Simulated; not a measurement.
# A series of single points on CaPb

System: CaPb (2 atoms in the cell).
Method: DFT PBEsol, scalar-relativistic, plane waves, PAW, no spin polarisation.

The 6 runs differ only in the geometry, by a strain of the cell at fixed fractional positions. Against run 3, the strain is εyy = η. The structure derives from a Materials Project entry.

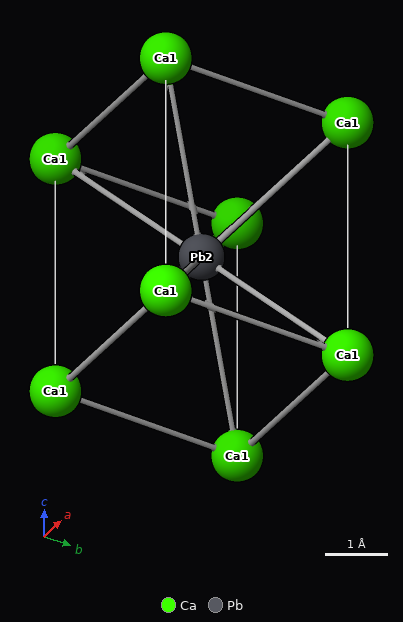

Figure 1. The structure of run 3 (ball-and-stick view of the cell of the calculation, seen at an oblique angle; atoms are numbered from 1 in the order of the input).

**Input of run 3**
```yaml
crystal:
  lattice:
    - [3.3863699037, 0.0, 0.0]
    - [0.0, 3.4805533167, 0.0]
    - [0.0, 0.0, 4.589658565]
  atoms:
    - { symbol: Ca, position: [0.0, 0.0, 0.0] }
    - { symbol: Pb, position: [0.5, 0.5, 0.5] }
basis:
  ecutwfc: 420
kpoints:
  mp_grid: { grid: [12, 12, 10] }
hamiltonian:
  xc: pbesol
scf:
  occupations: { method: gaussian, width: 0.15 }
output:
  forces: true
  stress: true
  eigenvalues: true
```

Command:
```bash
dft run input.yaml --threads 1 --pin off --max-ram 2048MiB --backend cpu --events-out ev --progress --plain --runs-dir out
```

Lattice vectors (Å) and fractional positions of run 3:
```
   3.386370    0.000000    0.000000
   0.000000    3.480553    0.000000
   0.000000    0.000000    4.589659
Ca  0.000000  0.000000  0.000000
Pb  0.500000  0.500000  0.500000
```

Run 5 differs from it as follows:
```diff
-    - [0.0, 3.4805533167, 0.0]
+    - [0.0, 3.5743839827, 0.0]
```

**Results, with one run withheld**

| run | strain parameter η (%) | free energy per atom, from the lowest run given (meV) | pressure (GPa) |
| --- | --- | --- | --- |
| 1 | −2.7060 | 15.26 | 3.67 |
| 2 | −1.3581 | 7.01 | 2.96 |
| 3 | 0.0000 | 2.04 | 2.30 |
| 4 | 1.3479 | 0.00 | 1.70 |
| 5 | 2.6959 | ? | ? |
| 6 | 4.0539 | 2.99 | 0.65 |

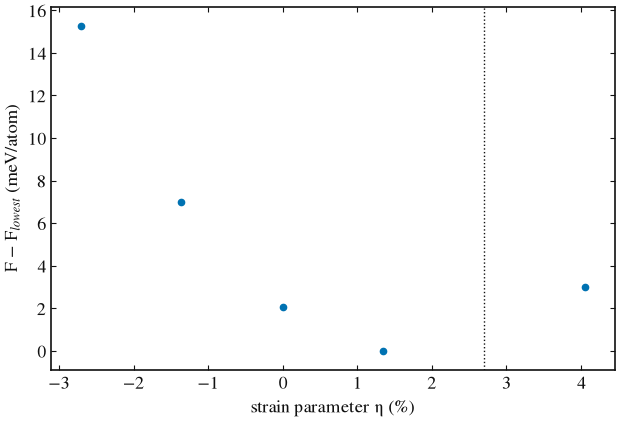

Figure 2. Free energy per atom of the runs given; the dotted line marks run 5.

Fit the runs given and predict run 5.

A cubic polynomial in the coordinate, fitted to the 5 runs given, misses them by under 0.01 meV per atom. With x = η − 0.2675, it reads F = 1.4166 − 2.1125 x + 0.7727 x² − 0.027741 x³ (meV per atom). At run 5 it gives 0.45 meV per atom, and the run itself gives 0.42. The fit has its minimum at η = 1.7534 %.

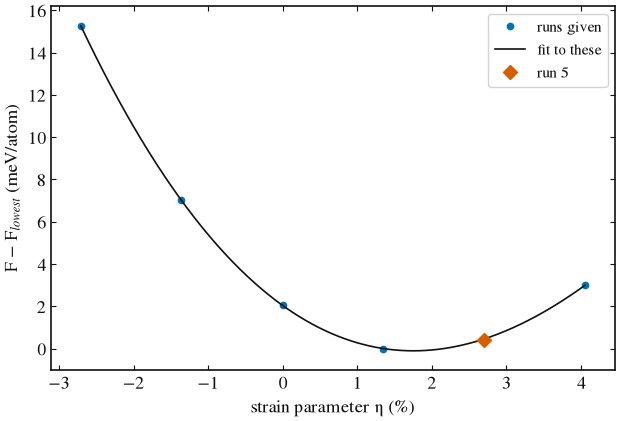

Figure 3. The fit and the withheld run.

**Output, shortened to warnings, some set-up lines, iterations and results (run 5)**
```
Basis set: ecut = 420 eV, 1091 PW (Γ), exchange–correlation on 48×48×64 points (8 copies of the dense FFT grid, shifted against one another)
Symmetry: 8 space group operations
k-points: 294 of 1440
Initial density: superposition of atomic densities (neutral atoms: chi_scale 0, normalization atom), corrected by the library's trained network
[...]
SCF iter   1: F=—  HF=-13549.803758 eV  |F-HF|=—  |Δ(HF+E_count)|=         —  Δρ=3.12e-3  dr2=5.67e-3  ethr=1.77e-3  ⟨swp⟩=7.4  Hψ=29350  notcnv=0
SCF iter   2: F=—  HF=-13549.802901 eV  |F-HF|=—  |Δ(HF+E_count)|=   8.57e-4  Δρ=1.55e-3  dr2=1.45e-3  ethr=2.36e-5  ⟨swp⟩=2.1  Hψ=9341  notcnv=0
SCF iter   3: F=—  HF=-13549.802476 eV  |F-HF|=—  |Δ(HF+E_count)|=   4.24e-4  Δρ=3.64e-4  dr2=1.16e-4  ethr=6.02e-6  ⟨swp⟩=2.1  Hψ=7782  notcnv=0
SCF iter   4: F=—  HF=-13549.802456 eV  |F-HF|=—  |Δ(HF+E_count)|=   2.06e-5  Δρ=1.13e-4  dr2=1.23e-5  ethr=4.83e-7  ⟨swp⟩=2.0  Hψ=5565  notcnv=0
SCF iter   5: F=—  HF=-13549.802445 eV  |F-HF|=—  |Δ(HF+E_count)|=   1.08e-5  Δρ=3.59e-5  dr2=1.67e-6  ethr=5.12e-8  ⟨swp⟩=2.1  Hψ=5727  notcnv=0
SCF iter   6: F=—  HF=-13549.802445 eV  |F-HF|=—  |Δ(HF+E_count)|=   2.68e-7  Δρ=1.10e-5  dr2=1.85e-7  ethr=6.94e-9  ⟨swp⟩=2.0  Hψ=5419  notcnv=0
SCF iter   7: F=-13549.802445 eV  HF=-13549.802445 eV  |F-HF|=6.93e-9  |Δ(HF+E_count)|=   5.29e-8  Δρ=3.37e-6  dr2=1.12e-8  ethr=4.17e-10  ⟨swp⟩=5.4  Hψ=19114  notcnv=0
SCF 1 converged in 7 iterations: F = -13549.802445 eV  dr2 = 1.12e-8
SCF converged after 7 iterations
Free energy (F): -13549.802445 eV
Harris-Foulkes:  -13549.802445 eV  (|F-HF|=6.93e-9)
Internal energy: -13549.795335 eV  (E = F + TS)
E sigma→0 (E₀):  -13549.798890 eV
Entropy (-TS):   -0.007110 eV (-3.555 meV/atom)
Fermi energy:    10.098581 eV
--- Per-component energies (eV) ---
  E_band       = -163.739169
  E_kinetic    = 570.878094
  E_local      = -1720.701795  (includes V_loc(G=0)·N_el)
  E_nonlocal   = 416.204302
  E_hartree    = 639.386511
  E_xc         = -355.144451
  E_vxc        = -303.740102  (∫ρ·V_xc dr)
  E_paw        = -11095.283129  (= ΣΔE_a)
  E_vpaw       = -405.151064  (= ΣTr[D̂ρ^β])
  E_aug_tail   = 0.000041  (compensation charges beyond the density's cutoff)
  E_ewald      = -2005.315817
  E_core_change = 0.180911  (= ΣΔE_core)
  E_smearing   = -0.007110  (= −TS)
  E_closure    = 0.000000  (closes the sum)
  Σ components = -13549.802445   (vs F -13549.802445, Δ=0.00e0)
--- Forces (eV/Å), atoms counted from 1 ---
  atom   1  Ca    -0.00000000     0.00000000     0.00000000
  atom   2  Pb     0.00000000     0.00000000    -0.00000000
  max |Σ_I F_I| component: 5.63e-29 eV/Å
--- Stress (GPa, compression-positive) ---
        3.733832       0.000000       0.000000
        0.000000      -0.673521       0.000000
        0.000000       0.000000       0.404750
  P = ⅓ Tr σ = 1.1550 GPa (11.550 kbar)
```

Notes: Spin–orbit coupling is left out, which matters for Pb.

Cost: 6 timed runs behind this (PBEsol single point; inputs of 2 atoms) took 6.6 to 15 s of wall time each (median 12 s), on one thread of Arm Neoverse V1. The hosts were shared, and the program was a development build.
